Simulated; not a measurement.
# Si₂NH₇: single points with varied inputs

Aim: run Si₂NH₇ under a spread of inputs, and see what each costs and gives.

Program: an electronic-structure code, Gaussian basis. Level of theory: the settings change from run to run. These are calculated values, not measurements.

## Step 1: The geometry

The geometry comes from an earlier relaxation with PBE0-D4 in a triple-zeta def2 set; it is a stationary point, not always the lowest conformer.

SMILES `N[SiH2][SiH3]`, 10 atoms, charge 0, spin multiplicity 1.

Atoms are counted from 1 here; the program's logs count them from 0.

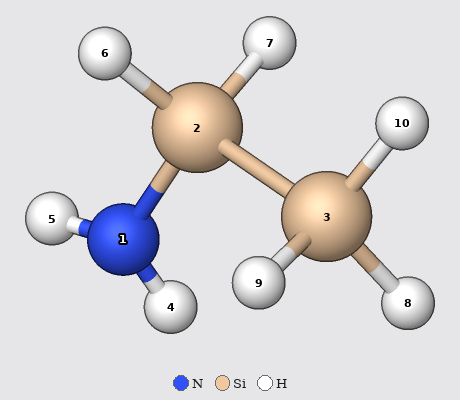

The geometry (nitrogen blue, silicon light orange, hydrogen white); atoms are numbered from 1 in the order of the file.

As a file:

```mol
H7NSi2
  3D, bonds by distance, orders not assigned

 10  9  0  0  0  0  0  0  0  0999 V2000
   -1.5174    0.5368   -0.7622 N   0  0
    0.1552    0.7609   -0.4075 Si  0  0
    0.8702   -0.9937    0.9670 Si  0  0
   -1.8377   -0.3541   -1.1064 H   0  0
   -2.0422    1.2884   -1.1809 H   0  0
    0.2907    2.0672    0.2929 H   0  0
    1.0656    0.8209   -1.5948 H   0  0
    0.5573   -2.3037    0.3281 H   0  0
    0.1987   -0.9533    2.2938 H   0  0
    2.3429   -0.9204    1.1730 H   0  0
  1  2  8  0
  2  3  8  0
  1  4  8  0
  1  5  8  0
  2  6  8  0
  2  7  8  0
  3  8  8  0
  3  9  8  0
  3 10  8  0
M  END
```

## Step 2: PBE/aug-cc-pVTZ

Set apart from the defaults: D4 dispersion, relativity set to none.

in.yaml

```yaml
crystal:
  periodic: [false, false, false]
  atoms:
    - {symbol: N, position_ang: [-1.517445, 0.536771, -0.762235]}
    - {symbol: Si, position_ang: [0.155174, 0.760901, -0.407503]}
    - {symbol: Si, position_ang: [0.870236, -0.993725, 0.967019]}
    - {symbol: H, position_ang: [-1.837739, -0.354127, -1.106357]}
    - {symbol: H, position_ang: [-2.042225, 1.288436, -1.180876]}
    - {symbol: H, position_ang: [0.290724, 2.067151, 0.292858]}
    - {symbol: H, position_ang: [1.065580, 0.820925, -1.594764]}
    - {symbol: H, position_ang: [0.557308, -2.303712, 0.328059]}
    - {symbol: H, position_ang: [0.198704, -0.953306, 2.293797]}
    - {symbol: H, position_ang: [2.342884, -0.920413, 1.173001]}
basis:
  gaussian: {orbitals: aug-cc-pVTZ}
hamiltonian: {xc: {name: PBE}, dispersion: d4, pseudopotentials: {relativity: none}}
output: {forces: true}
```

The run is started by

```sh
> dft run in.yaml --threads 2 --pin off --events-out ev --progress --plain --max-ram 32768MiB --backend cpu
```

The log of the run, shortened:

```text
Functional definition: PBE
  name "PBE"
  cite "Perdew, Burke & Ernzerhof, Phys. Rev. Lett. 77, 3865 (1996) doi:10.1103/PhysRevLett.77.3865"
  parent pbe
[...]
1321 factors; their error is unknown
[...]
mean field -17350.61615626 eV, -637.6233830726 hartree, gradient 5.1e-6 eV, S^2 0.000000; 0 other end points of the search recorded, 0 dependent functions left out
[...]
reference -17350.61623385 eV, -637.6233859238 hartree; 21, 21 occupied and 286, 286 virtual orbitals, 1321 factors
Total energy: -17350.80201941 eV, -637.6302134171 hartree
Atom 0 at    -1.517445     0.536771    -0.762235 Å, force    -0.245920    -0.020458     0.162789 eV/Å
Atom 1 at     0.155174     0.760901    -0.407503 Å, force     0.358992    -0.027369     0.102700 eV/Å
Atom 2 at     0.870236    -0.993725     0.967019 Å, force    -0.025026     0.070088    -0.043335 eV/Å
Atom 3 at    -1.837739    -0.354127    -1.106357 Å, force    -0.122792    -0.297849    -0.123775 eV/Å
Atom 4 at    -2.042225     1.288436    -1.180876 Å, force    -0.194732     0.247732    -0.148456 eV/Å
Atom 5 at     0.290724     2.067151     0.292858 Å, force     0.016149     0.183631     0.093686 eV/Å
Atom 6 at     1.065580     0.820925    -1.594764 Å, force     0.147473     0.015363    -0.169506 eV/Å
Atom 7 at     0.557308    -2.303712     0.328059 Å, force    -0.038878    -0.172924    -0.080272 eV/Å
Atom 8 at     0.198704    -0.953306     2.293797 Å, force    -0.087074    -0.001065     0.178131 eV/Å
Atom 9 at     2.342884    -0.920413     1.173001 Å, force     0.191808     0.002850     0.028038 eV/Å
Dipole moment:    -0.197291     0.013125    -0.204663 e Å
```

It took 13 s on 2 threads, shared host; peak memory 0.47 GiB.

Largest force 0.374 eV/Å, dipole 1.37 D.

## Step 3: LC-wPBE/cc-pVTZ

This run has atoms shaken by 0.15 Å.

in.yaml

```yaml
crystal:
  periodic: [false, false, false]
  atoms:
    - {symbol: N, position_ang: [-1.730975, 0.374387, -0.619809]}
    - {symbol: Si, position_ang: [0.267900, 0.996502, -0.397207]}
    - {symbol: Si, position_ang: [1.131197, -0.978500, 1.183021]}
    - {symbol: H, position_ang: [-1.941011, -0.364484, -0.964609]}
    - {symbol: H, position_ang: [-2.174119, 1.451156, -1.119949]}
    - {symbol: H, position_ang: [-0.097335, 2.013939, 0.337817]}
    - {symbol: H, position_ang: [1.233518, 1.105694, -1.820500]}
    - {symbol: H, position_ang: [0.712464, -2.306635, 0.275382]}
    - {symbol: H, position_ang: [0.261220, -1.068430, 2.728298]}
    - {symbol: H, position_ang: [2.087076, -0.974332, 1.271475]}
basis:
  gaussian: {orbitals: cc-pVTZ}
hamiltonian: {xc: {name: LC-wPBE}}
```

The command is unchanged.

The log of the run, shortened:

```text
Functional definition: LC-wPBE
  name "LC-wPBE"
  cite "Vydrov & Scuseria, J. Chem. Phys. 125, 234109 (2006) doi:10.1063/1.2409292"
  cite "Heyd & Scuseria, J. Chem. Phys. 120, 7274 (2004) doi:10.1063/1.1668634"
  cite "Ernzerhof & Perdew, J. Chem. Phys. 109, 3313 (1998) doi:10.1063/1.476928"
  cite "Perdew, Burke & Ernzerhof, Phys. Rev. Lett. 77, 3865 (1996) doi:10.1103/PhysRevLett.77.3865"
  parent pbe
[...]
1145 factors; their error is unknown
407 factors; integrals over basis functions are off by at most 3.4e-5 eV
[...]
mean field -17343.87577961 eV, -637.3756787995 hartree, gradient 8.5e-5 eV, S^2 0.000000; 0 other end points of the search recorded, 0 dependent functions left out
reference -17343.87577962 eV, -637.3756787998 hartree; 21, 21 occupied and 175, 175 virtual orbitals, 1145 factors
Total energy: -17343.87577962 eV, -637.3756787998 hartree
```

Wall time 5.5 s (2 threads, shared host).

## Step 4: CAM-B3LYP/6-31++G**

Options: a point charge of -1.00 e beside it, D3(BJ) with three-body dispersion.

in.yaml

```yaml
crystal:
  periodic: [false, false, false]
  atoms:
    - {symbol: N, position_ang: [-1.517445, 0.536771, -0.762235]}
    - {symbol: Si, position_ang: [0.155174, 0.760901, -0.407503]}
    - {symbol: Si, position_ang: [0.870236, -0.993725, 0.967019]}
    - {symbol: H, position_ang: [-1.837739, -0.354127, -1.106357]}
    - {symbol: H, position_ang: [-2.042225, 1.288436, -1.180876]}
    - {symbol: H, position_ang: [0.290724, 2.067151, 0.292858]}
    - {symbol: H, position_ang: [1.065580, 0.820925, -1.594764]}
    - {symbol: H, position_ang: [0.557308, -2.303712, 0.328059]}
    - {symbol: H, position_ang: [0.198704, -0.953306, 2.293797]}
    - {symbol: H, position_ang: [2.342884, -0.920413, 1.173001]}
basis:
  gaussian: {orbitals: "6-31++G**", point_charges: [{charge: -1.00, position_ang: [5.416, -0.236, -0.139]}]}
hamiltonian: {xc: {name: CAM-B3LYP}, dispersion: d3bjatm}
output: {forces: true}
```

Launched as before.

The log of the run, shortened:

```text
Functional definition: CAM-B3LYP
  name "CAM-B3LYP"
  cite "Yanai, Tew & Handy, Chem. Phys. Lett. 393, 51 (2004) doi:10.1016/j.cplett.2004.06.011"
  cite "Iikura, Tsuneda, Yanai & Hirao, J. Chem. Phys. 115, 3540 (2001) doi:10.1063/1.1383587"
  cite "Becke, Phys. Rev. A 38, 3098 (1988) doi:10.1103/PhysRevA.38.3098"
  cite "Lee, Yang & Parr, Phys. Rev. B 37, 785 (1988) doi:10.1103/PhysRevB.37.785"
  cite "Vosko, Wilk & Nusair, Can. J. Phys. 58, 1200 (1980) doi:10.1139/p80-159"
[...]
  # Exact exchange under (alpha + beta erf(omega r))/r, Becke's under what is left of 1/r.
[...]
954 factors; integrals over basis functions are off by at most 1.7e-3 eV
349 factors; integrals over basis functions are off by at most 3.0e-5 eV
[...]
mean field -17358.56150910 eV, -637.9153694039 hartree, gradient 1.8e-5 eV, S^2 0.000000; 0 other end points of the search recorded, 0 dependent functions left out
[...]
Atom 0 at    -1.517445     0.536771    -0.762235 Å, force    -0.530279     0.063928    -0.126637 eV/Å
Atom 1 at     0.155174     0.760901    -0.407503 Å, force     0.989145    -0.065832     0.247049 eV/Å
Atom 2 at     0.870236    -0.993725     0.967019 Å, force     0.549245     0.032281    -0.018010 eV/Å
Atom 3 at    -1.837739    -0.354127    -1.106357 Å, force    -0.057840    -0.137171    -0.026757 eV/Å
Atom 4 at    -2.042225     1.288436    -1.180876 Å, force    -0.111704     0.085796    -0.071011 eV/Å
Atom 5 at     0.290724     2.067151     0.292858 Å, force    -0.106512    -0.009303    -0.039893 eV/Å
Atom 6 at     1.065580     0.820925    -1.594764 Å, force    -0.203957     0.021582     0.046720 eV/Å
Atom 7 at     0.557308    -2.303712     0.328059 Å, force    -0.127770     0.015802     0.018510 eV/Å
Atom 8 at     0.198704    -0.953306     2.293797 Å, force    -0.130238    -0.016134    -0.010231 eV/Å
Atom 9 at     2.342884    -0.920413     1.173001 Å, force    -0.195706     0.014745    -0.037020 eV/Å
Dipole moment:     0.160719     0.001703    -0.242103 e Å
```

Wall time 5 s (2 threads, shared host).

Largest force 1.022 eV/Å, dipole 1.40 D.

## Step 5: RPA/STO-3G

Changes to in.yaml since step 4:

```diff
@@ -14,4 +14,4 @@
 basis:
-  gaussian: {orbitals: "6-31++G**", point_charges: [{charge: -1.00, position_ang: [5.416, -0.236, -0.139]}]}
-hamiltonian: {xc: {name: CAM-B3LYP}, dispersion: d3bjatm}
-output: {forces: true}
+  gaussian: {orbitals: STO-3G}
+hamiltonian: {xc: {name: PBE0}}
+correlation: {method: rpa}
```

Launched as before.

The log of the run, shortened:

```text
Functional definition: PBE0
  name "PBE0"
  cite "Adamo & Barone, J. Chem. Phys. 110, 6158 (1999) doi:10.1063/1.478522"
  cite "Perdew, Burke & Ernzerhof, Phys. Rev. Lett. 77, 3865 (1996) doi:10.1103/PhysRevLett.77.3865"
  parent pbe
[...]
348 factors; integrals over basis functions are off by at most 4.5e-5 eV
[...]
mean field -17148.64805769 eV, -630.2011923488 hartree, gradient 3.7e-6 eV, S^2 0.000000; 0 other end points of the search recorded, 0 dependent functions left out
11 core orbitals not correlated: weight in the atoms' cores, before any rotation towards them, 0.999 or more for the frozen orbitals, at most 0.000 for the correlated occupied ones
reference -17116.43221047 eV, -629.0172818004 hartree; 10, 10 occupied and 9, 9 virtual orbitals, 348 factors
Total energy: -17123.04533519 eV, -629.2603096514 hartree
```

Run time: 1.6 s. Hardware: 2 threads, shared host.

## Step 6: SVWN5/aug-cc-pVTZ

Options: multiplicity 3, restricted open-shell orbitals, atoms shaken by 0.15 Å, high accuracy.

in.yaml

```yaml
crystal:
  periodic: [false, false, false]
  atoms:
    - {symbol: N, position_ang: [-1.406822, 0.735479, -0.984331]}
    - {symbol: Si, position_ang: [-0.122244, 0.616785, -0.517435]}
    - {symbol: Si, position_ang: [0.653192, -1.192322, 1.019827]}
    - {symbol: H, position_ang: [-1.816271, -0.118926, -1.221584]}
    - {symbol: H, position_ang: [-2.123906, 1.484691, -1.131718]}
    - {symbol: H, position_ang: [0.124826, 2.093224, 0.455763]}
    - {symbol: H, position_ang: [0.836799, 0.829113, -1.545179]}
    - {symbol: H, position_ang: [0.670679, -2.345389, 0.274218]}
    - {symbol: H, position_ang: [0.037233, -1.028343, 2.387379]}
    - {symbol: H, position_ang: [2.302419, -0.894772, 1.309995]}
basis:
  gaussian: {orbitals: aug-cc-pVTZ}
magnetization: {spin_polarized: false, initial_magnetization: 2}
hamiltonian: {xc: {name: SVWN5}}
accuracy: high
output: {forces: true}
```

Same command.

The log of the run, shortened:

```text
Functional definition: SVWN5
  name "SVWN5"
  cite "Dirac, Proc. Camb. Phil. Soc. 26, 376 (1930) doi:10.1017/S0305004100016108"
  cite "Slater, Phys. Rev. 81, 385 (1951) doi:10.1103/PhysRev.81.385"
  cite "Vosko, Wilk & Nusair, Can. J. Phys. 58, 1200 (1980) doi:10.1139/p80-159"
[...]
4728 factors; integrals over basis functions are off by at most 3.2e-9 eV
[...]
mean field -17275.22662108 eV, -634.8528687554 hartree, gradient 2.7e-8 eV, S^2 2.000000; 10 other end points of the search recorded, 0 dependent functions left out
[...]
reference -17275.22662677 eV, -634.8528689646 hartree; 22, 20 occupied and 285, 287 virtual orbitals, 4728 factors
Total energy: -17275.22662677 eV, -634.8528689646 hartree
Atom 0 at    -1.406822     0.735479    -0.984331 Å, force   -21.512777     3.306489    -7.332891 eV/Å
Atom 1 at    -0.122244     0.616785    -0.517435 Å, force    20.681844     0.695189    10.678296 eV/Å
Atom 2 at     0.653192    -1.192322     1.019827 Å, force     2.404767     3.175484     1.516382 eV/Å
Atom 3 at    -1.816271    -0.118926    -1.221584 Å, force    -1.257863    -2.062863    -1.255491 eV/Å
Atom 4 at    -2.123906     1.484691    -1.131718 Å, force     0.184418     0.141736     0.565481 eV/Å
Atom 5 at     0.124826     2.093224     0.455763 Å, force    -0.275166    -1.806869    -0.992847 eV/Å
Atom 6 at     0.836799     0.829113    -1.545179 Å, force     1.765505    -0.774654    -1.183471 eV/Å
Atom 7 at     0.670679    -2.345389     0.274218 Å, force    -0.306417    -2.282911    -1.356559 eV/Å
Atom 8 at     0.037233    -1.028343     2.387379 Å, force    -0.367994    -0.077765    -0.498299 eV/Å
Atom 9 at     2.302419    -0.894772     1.309995 Å, force    -1.316318    -0.313836    -0.140600 eV/Å
Dipole moment:    -0.176957    -0.157086    -0.137616 e Å
```

Run time: 2.5 min. Hardware: 2 threads, shared host; peak memory 3.2 GiB.

Largest force 23.286 eV/Å, dipole 1.31 D.

(Continued in part 2 of 2.)
